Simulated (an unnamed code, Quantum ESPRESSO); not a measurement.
# CsH (Pm-3m): potentials for phonons, part 2 of 3

Wanted: the same phonon run on CsH (Pm-3m) at several levels.

Quantum ESPRESSO 7.5; DFT LDA, scalar-relativistic, plane waves, PseudoDojo norm-conserving pseudopotentials.

So far. Step 2 (A first look): A gap of 2.3 eV opens on this mesh, so the crystal is taken as an insulator; the start stands at -2.0 GPa. Step 4 (Ground state): The cell stands at -0.0060 GPa, close enough for phonons.

**5. Linear response at Γ**

At q = 0 one unit cell holds all displacements; symmetry groups them into irreducible representations that are solved one by one. The response to a field gives ε∞ and the Born charges, which polar modes need.

ph.in

```
phonons
 &inputph
    prefix='x',
    outdir='./tmp',
    fildyn='g.dyn',
    tr2_ph=1.0d-18,
    epsil=.true.,
 /
0.000000000 0.000000000 0.000000000
```

Run with:

```sh
$ OMP_NUM_THREADS=1 mpirun -n 2 ph.x -nk 2 -in ph.in > ph.out
```

The program printed:

```text
[banners, grids, parts of the stress and lines that vanish by symmetry left out]
[banner, memory and clock lines left out]
Program PHONON v.7.5

     ./tmp/x.save/

     IMPORTANT: XC functional enforced from input :
     Exchange-correlation= PW
                           (   1   4   0   0   0   0   0)
     Any further DFT definition will be discarded
     Please, verify this is what you really want

     G-vector sticks info

     Reading collected, re-writing distributed wavefunctions in ./tmp/

     Number and degeneracy of irreps per q-point
       N         xq(1)         xq(2)         xq(3)   N irreps
       1   0.000000000   0.000000000   0.000000000       2
        3   3

     Calculation of q =    0.0000000   0.0000000   0.0000000

     phonons

     bravais-lattice index     =            0
     lattice parameter (alat)  =       6.8721  a.u.
     unit-cell volume          =     324.5391 (a.u.)^3
     number of atoms/cell      =            2
     number of atomic types    =            2
     kinetic-energy cut-off    =      74.0000  Ry
     charge density cut-off    =     296.0000  Ry
     convergence threshold     =      1.0E-18
     beta                      =       0.7000
     number of iterations used =            4
     Exchange-correlation= PW
                           (   1   4   0   0   0   0   0)

     celldm(1)=    6.87209  celldm(2)=    0.00000  celldm(3)=    0.00000
     celldm(4)=    0.00000  celldm(5)=    0.00000  celldm(6)=    0.00000

     crystal axes: (cart. coord. in units of alat)
               a(1) = (  1.0000  0.0000  0.0000 )
               a(2) = (  0.0000  1.0000  0.0000 )
               a(3) = (  0.0000  0.0000  1.0000 )

     reciprocal axes: (cart. coord. in units 2 pi/alat)
               b(1) = (  1.0000  0.0000  0.0000 )
               b(2) = (  0.0000  1.0000  0.0000 )
               b(3) = (  0.0000  0.0000  1.0000 )

     Atoms inside the unit cell:

     Cartesian axes

     site n.  atom      mass           positions (alat units)
        1  Cs    132.9055   tau(    1) = (    0.00000    0.00000    0.00000  )
        2  H       1.0080   tau(    2) = (    0.50000    0.50000    0.50000  )

     Computing dynamical matrix for
                    q = (   0.0000000   0.0000000   0.0000000 )

     49 Sym.Ops. (with q -> -q+G )

     G cutoff =  354.0870  (  28017 G-vectors)     FFT grid: ( 40, 40, 40)
     number of k points=    20
                       cart. coord. in units 2pi/alat
        k(    1) = (   0.0000000   0.0000000   0.0000000), wk =   0.0092593
        k(    2) = (   0.0000000   0.0000000   0.1666667), wk =   0.0555556
        k(    3) = (   0.0000000   0.0000000   0.3333333), wk =   0.0555556
        [... further k-points left out ...]

     PseudoPot. # 1 for Cs read from file:
     ./pseudo/Cs.upf
     Pseudo is Norm-conserving + core correction, Zval =  9.0
     Using radial grid of 2328 points,  8 beta functions with:
                l(1) =   0
                l(2) =   0
                l(3) =   1
                l(4) =   1
                l(5) =   2
                l(6) =   2
                l(7) =   3
                l(8) =   3

     PseudoPot. # 2 for H  read from file:
     ./pseudo/H.upf
     Pseudo is Norm-conserving, Zval =  1.0
     Using radial grid of 1180 points,  3 beta functions with:
                l(1) =   0
                l(2) =   0
                l(3) =   1

     Mode symmetry, O_h (m-3m)  point group:

     Electric field:
     Dielectric constant
     Born effective charges as d Force / d E

     Atomic displacements:
     There are    2 irreducible representations

     Representation     1      3 modes -  To be done

     Representation     2      3 modes -  To be done

     Alpha used in Ewald sum =   2.8000

     Electric Fields Calculation

      thresh= 1.000E-02 alpha_mix =  0.700 |ddv_scf|^2 =  8.500E-08

      thresh= 2.916E-05 alpha_mix =  0.700 |ddv_scf|^2 =  1.060E-08

      thresh= 1.029E-05 alpha_mix =  0.700 |ddv_scf|^2 =  9.656E-11

      thresh= 9.827E-07 alpha_mix =  0.700 |ddv_scf|^2 =  3.664E-12

      thresh= 1.914E-07 alpha_mix =  0.700 |ddv_scf|^2 =  9.938E-15

      thresh= 9.969E-09 alpha_mix =  0.700 |ddv_scf|^2 =  1.578E-17

      thresh= 3.972E-10 alpha_mix =  0.700 |ddv_scf|^2 =  4.605E-19

     End of electric fields calculation

          Dielectric constant in cartesian axis

          (       4.251844702       0.000000000       0.000000000 )
          (       0.000000000       4.251844702       0.000000000 )
          (       0.000000000       0.000000000       4.251844702 )

          Effective charges (d Force / dE) in cartesian axis without acoustic sum rule applied (asr)

           atom    1  Cs    Mean Z*:        1.17112
      Ex  (        1.17112        0.00000        0.00000 )
      Ey  (        0.00000        1.17112        0.00000 )
      Ez  (        0.00000        0.00000        1.17112 )
           atom    2  H     Mean Z*:       -1.17596
      Ex  (       -1.17596        0.00000        0.00000 )
      Ey  (        0.00000       -1.17596        0.00000 )
      Ez  (        0.00000        0.00000       -1.17596 )

          Effective charges Sum: Mean:       -0.00484
             -0.00484        0.00000        0.00000
              0.00000       -0.00484        0.00000
              0.00000        0.00000       -0.00484

          Effective charges (d Force / dE) in cartesian axis with asr applied:
           atom    1  Cs    Mean Z*:        1.17354
      E*x (        1.17354        0.00000        0.00000 )
      E*y (        0.00000        1.17354        0.00000 )
      E*z (        0.00000        0.00000        1.17354 )
           atom    2  H     Mean Z*:       -1.17354
      E*x (       -1.17354        0.00000        0.00000 )
      E*y (        0.00000       -1.17354        0.00000 )
      E*z (        0.00000        0.00000       -1.17354 )

     Representation #   1 modes #   1   2   3

     Self-consistent Calculation

      thresh= 1.000E-02 alpha_mix =  0.700 |ddv_scf|^2 =  5.588E-09

      thresh= 7.475E-06 alpha_mix =  0.700 |ddv_scf|^2 =  1.934E-10

      thresh= 1.391E-06 alpha_mix =  0.700 |ddv_scf|^2 =  1.212E-11

      thresh= 3.482E-07 alpha_mix =  0.700 |ddv_scf|^2 =  7.977E-14

      thresh= 2.824E-08 alpha_mix =  0.700 |ddv_scf|^2 =  4.230E-16

      thresh= 2.057E-09 alpha_mix =  0.700 |ddv_scf|^2 =  7.888E-18

      thresh= 2.809E-10 alpha_mix =  0.700 |ddv_scf|^2 =  5.802E-20

     End of self-consistent calculation

     Convergence has been achieved

     Representation #   2 modes #   4   5   6

     Self-consistent Calculation

      thresh= 1.000E-02 alpha_mix =  0.700 |ddv_scf|^2 =  1.831E-07

      thresh= 4.279E-05 alpha_mix =  0.700 |ddv_scf|^2 =  1.494E-08

      thresh= 1.222E-05 alpha_mix =  0.700 |ddv_scf|^2 =  1.733E-10

      thresh= 1.316E-06 alpha_mix =  0.700 |ddv_scf|^2 =  4.528E-13

      thresh= 6.729E-08 alpha_mix =  0.700 |ddv_scf|^2 =  2.790E-15

      thresh= 5.282E-09 alpha_mix =  0.700 |ddv_scf|^2 =  3.191E-17

      thresh= 5.649E-10 alpha_mix =  0.700 |ddv_scf|^2 =  1.487E-19

     End of self-consistent calculation

     Convergence has been achieved

     Number of q in the star =    1
     List of q in the star:
          1   0.000000000   0.000000000   0.000000000

          Dielectric constant in cartesian axis

          (       4.251844702       0.000000000       0.000000000 )
          (       0.000000000       4.251844702       0.000000000 )
          (       0.000000000       0.000000000       4.251844702 )

          Effective charges (d Force / dE) in cartesian axis without acoustic sum rule applied (asr)

           atom    1  Cs    Mean Z*:        1.17112
      Ex  (        1.17112        0.00000        0.00000 )
      Ey  (        0.00000        1.17112        0.00000 )
      Ez  (        0.00000        0.00000        1.17112 )
           atom    2  H     Mean Z*:       -1.17596
      Ex  (       -1.17596        0.00000        0.00000 )
      Ey  (        0.00000       -1.17596        0.00000 )
      Ez  (        0.00000        0.00000       -1.17596 )

          Effective charges Sum: Mean:       -0.00484
             -0.00484        0.00000        0.00000
              0.00000       -0.00484        0.00000
              0.00000        0.00000       -0.00484

          Effective charges (d Force / dE) in cartesian axis with asr applied:
           atom    1  Cs    Mean Z*:        1.17354
      E*x (        1.17354        0.00000        0.00000 )
      E*y (        0.00000        1.17354        0.00000 )
      E*z (        0.00000        0.00000        1.17354 )
           atom    2  H     Mean Z*:       -1.17354
      E*x (       -1.17354        0.00000        0.00000 )
      E*y (        0.00000       -1.17354        0.00000 )
      E*z (        0.00000        0.00000       -1.17354 )

     Diagonalizing the dynamical matrix

     q = (    0.000000000   0.000000000   0.000000000 )

 **************************************************************************
     freq (    1) =       0.012377 [THz] =       0.412859 [cm-1]
     freq (    2) =       0.012377 [THz] =       0.412859 [cm-1]
     freq (    3) =       0.012377 [THz] =       0.412859 [cm-1]
     freq (    4) =      12.461263 [THz] =     415.662979 [cm-1]
     freq (    5) =      12.461263 [THz] =     415.662979 [cm-1]
     freq (    6) =      12.461263 [THz] =     415.662979 [cm-1]
 **************************************************************************

     Mode symmetry, O_h (m-3m)  point group:

     freq (   1-   3) =          0.4  [cm-1]   --> T_1u G_15  G_4- I
     freq (   4-   6) =        415.7  [cm-1]   --> T_1u G_15  G_4- I
```

This step gave:

```yaml
miss_of_the_charge_sum_rule: 0.004840 e
largest_acoustic_frequency_at_the_zone_centre_before_the_sum_rule: 0.41 cm⁻¹
highest_optical_zone_centre_mode_no_lo_to_term: 415.7 cm⁻¹
lowest_optical_zone_centre_mode: 415.7 cm⁻¹
mean_high_frequency_dielectric_constant: 4.252
largest_born_charge_in_size_third_of_the_trace: 1.176 e
```

Optical modes; normalised displacements of the dynamical-matrix file. Modes at Γ, with each element's share of the kinetic energy:

| mode | frequency (cm⁻¹) | symmetry | Cs % | H % |
| --- | --- | --- | --- | --- |
| 1 | 415.7 | T1u | 1 | 99 |
| 2 | 415.7 | T1u | 1 | 99 |
| 3 | 415.7 | T1u | 1 | 99 |

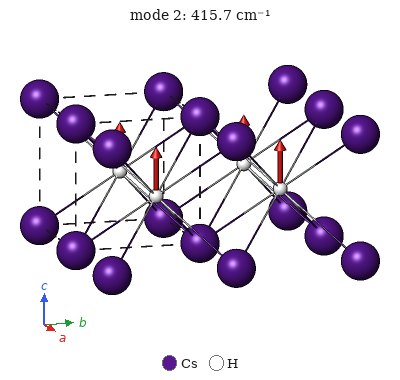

Displacement patterns of mode 2 at Γ; arrows are exaggerated. 2×2×1 cells are drawn. Some periodic images of atoms are drawn too.

Born charge (rows field, columns displacement), before the sum rule (e), principal values of the symmetric part by kind of site:

| atom | atoms with these values | low | middle | high | mean |
| --- | --- | --- | --- | --- | --- |
| Cs1 | 1 | 1.17 | 1.17 | 1.17 | 1.17 |
| H2 | 1 | -1.18 | -1.18 | -1.18 | -1.18 |

In full for H2:

```
-1.18  0.00  0.00
 0.00 -1.18  0.00
 0.00  0.00 -1.18
```

High-frequency dielectric tensor:

```
4.25 0.00 0.00
0.00 4.25 0.00
0.00 0.00 4.25
```

The acoustic modes at Γ come out as far as 0.4 cm⁻¹ from zero, where they should vanish, a small numerical error; the Born charges miss their sum rule by 0.0048 e, which is good.

**6. Modes with the sum rule**

A rigid shift of the crystal must cost nothing, but grids and finite bases break this; the acoustic sum rule is imposed before the matrix is diagonalised again. With Born charges the intensities follow, and the static dielectric tensor.

dynmat.in

```
 &input
    fildyn='g.dyn',
    asr='simple',
    lperm=.true.,
 /
```

Run with:

```sh
$ dynmat.x -in dynmat.in > dynmat.out
```

The program printed:

```text
[banner, memory and clock lines left out]
Program DYNMAT v.7.5

     Reading Dynamical Matrix from file g.dyn
     ...Force constants read
     ...epsilon and Z* read
     A direction for q was not specified:TO-LO splitting will be absent

     Polarizability (A^3 units)
     multiply by 0.479858 for Clausius-Mossotti correction
        12.444870    0.000000    0.000000
         0.000000   12.444870    0.000000
         0.000000    0.000000   12.444870

     IR activities are in (D/A)^2/amu units

# mode   [cm-1]    [THz]      IR
    1     -0.00   -0.0000    0.0000
    2     -0.00   -0.0000    0.0000
    3      0.00    0.0000    0.0000
    4    415.64   12.4606   31.7602
    5    415.64   12.4606   31.7602
    6    415.64   12.4606   31.7602

Electronic dielectric permittivity tensor (relative, adimensional)
         4.251845    0.000000    0.000000
         0.000000    4.251845    0.000000
         0.000000    0.000000    4.251845

 ... with zone-center polar mode contributions
        12.405024    0.000000    0.000000
         0.000000   12.405024    0.000000
         0.000000    0.000000   12.405024
```

Read from the output:

```
highest optical zone-centre mode (no LO-TO term) : 415.6 cm⁻¹
lowest optical zone-centre mode                  : 415.6 cm⁻¹
mean static dielectric constant                  : 12.40
```

Zone-centre frequencies as printed; negative means imaginary. Modes:

| mode | frequency (cm⁻¹) |
| --- | --- |
| 1 | 0 |
| 2 | 0 |
| 3 | 0 |
| 4 | 415.6 |
| 5 | 415.6 |
| 6 | 415.6 |

Degenerate modes summed, no LO-TO term. Lines of the infrared spectrum (strongest = 100):

| position (cm⁻¹) | lines merged | label | IR intensity, relative |
| --- | --- | --- | --- |
| 416 | 3 | T1u | 100 |

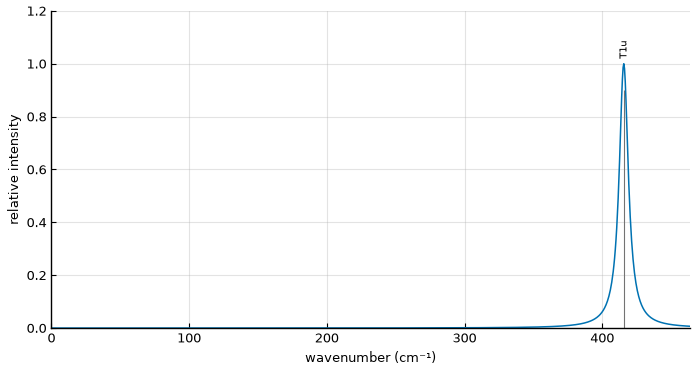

The infrared spectrum, broadened with Lorentzians of width 8 cm⁻¹; bars mark the lines.

Static dielectric tensor (ions relaxed, fixed cell):

```
12.40  0.00  0.00
 0.00 12.40  0.00
 0.00  0.00 12.40
```

The rule moves no optical mode by more than 0.1 cm⁻¹.

**7. Modes along a direction of q (1 0 0)**

A longitudinal polar mode sets up a macroscopic field that stiffens it; the term hangs on the direction from which q goes to zero.

dynmat.in

```
 &input
    fildyn='g.dyn',
    asr='simple',
    q(1)=1.0,
    q(2)=0.0,
    q(3)=0.0,
 /
```

Run with:

```sh
$ dynmat.x -in dynmat.in > dynmat.out
```

The program printed:

```text
[banner, memory and clock lines left out]
Program DYNMAT v.7.5

     Reading Dynamical Matrix from file g.dyn
     ...Force constants read
     ...epsilon and Z* read

     Polarizability (A^3 units)
     multiply by 0.479858 for Clausius-Mossotti correction
        12.444870    0.000000    0.000000
         0.000000   12.444870    0.000000
         0.000000    0.000000   12.444870

     IR activities are in (D/A)^2/amu units

# mode   [cm-1]    [THz]      IR
    1     -0.00   -0.0000    0.0000
    2      0.00    0.0000    0.0000
    3      0.00    0.0000    0.0000
    4    415.64   12.4606   31.7602
    5    415.64   12.4606   31.7602
    6    709.95   21.2839   31.7602
```

Numbers from this step:

```yaml
highest_mode_moved_by_the_lo_to_term: 710.0 cm⁻¹
```

Zone-centre frequencies as printed; negative means imaginary. Modes:

| mode | frequency (cm⁻¹) |
| --- | --- |
| 1 | 0 |
| 2 | 0 |
| 3 | 0 |
| 4 | 415.6 |
| 5 | 415.6 |
| 6 | 710 |

The field moves one mode, from 416 to 710 cm⁻¹; the others stay.

**8. Relaxation, LDA, GBRV ultrasoft**

Each level has its own equilibrium cell, and frequencies belong to that cell.

The potential files change with the level, under the same file names as before.

This step: DFT LDA, scalar-relativistic, plane waves, GBRV ultrasoft pseudopotentials (Quantum ESPRESSO 7.5).

relax.in

```
 &control
    calculation='vc-relax',
    prefix='x',
    outdir='./tmp',
    pseudo_dir='./pseudo',
    tprnfor=.true.,
    tstress=.true.,
    forc_conv_thr=2.0d-05,
    etot_conv_thr=1.0d-07,
    nstep=40,
 /
 &system
    ibrav=0,
    nat=2,
    ntyp=2,
    ecutwfc=40.0,
    ecutrho=240.0,
    occupations='fixed',
    nbnd=7,
 /
 &electrons
    conv_thr=1.0d-11,
    mixing_beta=0.7,
    electron_maxstep=100,
 /
 &ions
 /
 &cell
    press_conv_thr=0.1,
 /
ATOMIC_SPECIES
 Cs    132.9055  Cs.upf
 H       1.0080  H.upf
CELL_PARAMETERS angstrom
     3.636554869    0.000000000    0.000000000
     0.000000000    3.636554869    0.000000000
     0.000000000    0.000000000    3.636554869
ATOMIC_POSITIONS crystal
 Cs     0.000000000   0.000000000   0.000000000
 H      0.500000000   0.500000000   0.500000000
K_POINTS automatic
 6 6 6 0 0 0
```

Run with:

```sh
$ OMP_NUM_THREADS=1 mpirun -n 2 pw.x -nk 2 -in relax.in > relax.out
```

The program printed:

```text
[banners, grids, parts of the stress and lines that vanish by symmetry left out]
[banner, memory and clock lines left out]
Program PWSCF v.7.5

[...]
kinetic-energy cutoff     =      40.0000  Ry
     charge density cutoff     =     240.0000  Ry
     scf convergence threshold =      1.0E-11
[...]
energy convergence thresh.=      1.0E-07
     force convergence thresh. =      2.0E-05
     press convergence thresh. =      1.0E-01
     Exchange-correlation=  SLA  PZ   NOGX NOGC
                           (   1   1   0   0   0   0   0)
[...]
48 Sym. Ops., with inversion, found
[...]
number of k points=    20
[...]
End of self-consistent calculation
[...]
highest occupied, lowest unoccupied level (ev):     5.3524    7.7810
!    total energy              =     -64.21356954 Ry
[...]
convergence has been achieved in   9 iterations
[...]
kinetic-energy cutoff     =      40.0000  Ry
     charge density cutoff     =     240.0000  Ry
     scf convergence threshold =      1.0E-13
[...]
press convergence thresh. =      1.0E-01
     Exchange-correlation=  SLA  PZ   NOGX NOGC
                           (   1   1   0   0   0   0   0)
[...]
48 Sym. Ops., with inversion, found
[...]
number of k points=    20
[...]
End of self-consistent calculation
[...]
highest occupied, lowest unoccupied level (ev):     5.3966    7.8228
!    total energy              =     -64.21357489 Ry
[...]
convergence has been achieved in  11 iterations
[...]
atom    1 type  1   force =     0.00000000    0.00000000    0.00000000
     atom    2 type  2   force =     0.00000000    0.00000000    0.00000000
     Total force =     0.000000     Total SCF correction =     0.000000
[...]
total   stress  (Ry/bohr**3)                   (kbar)     P=        0.00
[...]
XML data file, charge density, pseudopotentials, collected wavefunctions
```

Step by step:

| step | energy less that of the first step (eV) | largest force (eV/Å) | pressure (GPa) | volume (Å³) |
| --- | --- | --- | --- | --- |
| 1 | 0.0000 | 0.0000 | -0.10 | 48.09 |
| 2 | 0.0000 | 0.0000 | -0.09 | 48.07 |
| 3 | 0.0000 | 0.0000 | -0.08 | 48.03 |
| 4 | -0.0001 | 0.0000 | -0.06 | 47.97 |
| 5 | -0.0001 | 0.0000 | -0.02 | 47.89 |
| 6 | -0.0001 | 0.0000 | 0.00 | 47.83 |
| 7 | -0.0001 | 0.0000 | 0.00 | 47.83 |
| 8 | -0.0001 | 0.0000 | 0.00 | 47.83 |

| conventional cell, symmetrised | before | after | change |
| --- | --- | --- | --- |
| a (Å) | 3.637 | 3.630 | -0.2 % |
| b (Å) | 3.637 | 3.630 | -0.2 % |
| c (Å) | 3.637 | 3.630 | -0.2 % |
| volume (Å³/atom) | 24.05 | 23.92 | -0.5 % |

The relaxed structure:

```xyz
2
Lattice="3.6300 0.0000 0.0000 0.0000 3.6300 0.0000 0.0000 0.0000 3.6300" Properties=species:S:1:pos:R:3 pbc="T T T"
Cs    0.0000    0.0000    0.0000
H     1.8150    1.8150    1.8150
```

Numbers from this step:

- volume per atom: 23.92 Å³
- pressure: 0 GPa
- gap on the k-mesh: 2.426 eV

The volume changes by -0.5 % from the cell with which this run began.

**9. Ground state, LDA, GBRV ultrasoft**

scf.in

```
 &control
    calculation='scf',
    prefix='x',
    outdir='./tmp',
    pseudo_dir='./pseudo',
    tprnfor=.true.,
    tstress=.true.,
 /
 &system
    ibrav=0,
    nat=2,
    ntyp=2,
    ecutwfc=40.0,
    ecutrho=240.0,
    occupations='fixed',
    nbnd=7,
 /
 &electrons
    conv_thr=1.0d-12,
    mixing_beta=0.7,
    electron_maxstep=100,
 /
ATOMIC_SPECIES
 Cs    132.9055  Cs.upf
 H       1.0080  H.upf
CELL_PARAMETERS angstrom
     3.630032735    0.000000000    0.000000000
     0.000000000    3.630032735    0.000000000
     0.000000000    0.000000000    3.630032735
ATOMIC_POSITIONS crystal
 Cs     0.000000000   0.000000000   0.000000000
 H      0.500000000   0.500000000   0.500000000
K_POINTS automatic
 6 6 6 0 0 0
```

Run with:

```sh
$ OMP_NUM_THREADS=1 mpirun -n 2 pw.x -nk 2 -in scf.in > scf.out
```

The program printed:

```text
[banners, grids, parts of the stress and lines that vanish by symmetry left out]
[banner, memory and clock lines left out]
Program PWSCF v.7.5

[...]
kinetic-energy cutoff     =      40.0000  Ry
     charge density cutoff     =     240.0000  Ry
     scf convergence threshold =      1.0E-12
[...]
Exchange-correlation=  SLA  PZ   NOGX NOGC
                           (   1   1   0   0   0   0   0)
[...]
48 Sym. Ops., with inversion, found
[...]
number of k points=    20
[...]
End of self-consistent calculation
[...]
highest occupied, lowest unoccupied level (ev):     5.3966    7.8228
!    total energy              =     -64.21357489 Ry
[...]
convergence has been achieved in  10 iterations
[...]
atom    1 type  1   force =     0.00000000    0.00000000    0.00000000
     atom    2 type  2   force =     0.00000000    0.00000000    0.00000000
     Total force =     0.000000     Total SCF correction =     0.000000
[...]
total   stress  (Ry/bohr**3)                   (kbar)     P=        0.00
[...]
XML data file, charge density, pseudopotentials, collected wavefunctions
```

(Continued in part 3 of 3.)

[Host names and launcher messages were left out of these logs when they were recorded.]

[Logs are printed without paths, hosts, clocks, repeated set-up lines and the standing remarks that a program may print on its own settings, such as how far it seeks lower states.]

[Hosts, paths, dates, database ids (printed as entryN), source tags and the programs' standing remarks are cut or masked in the printed files.]
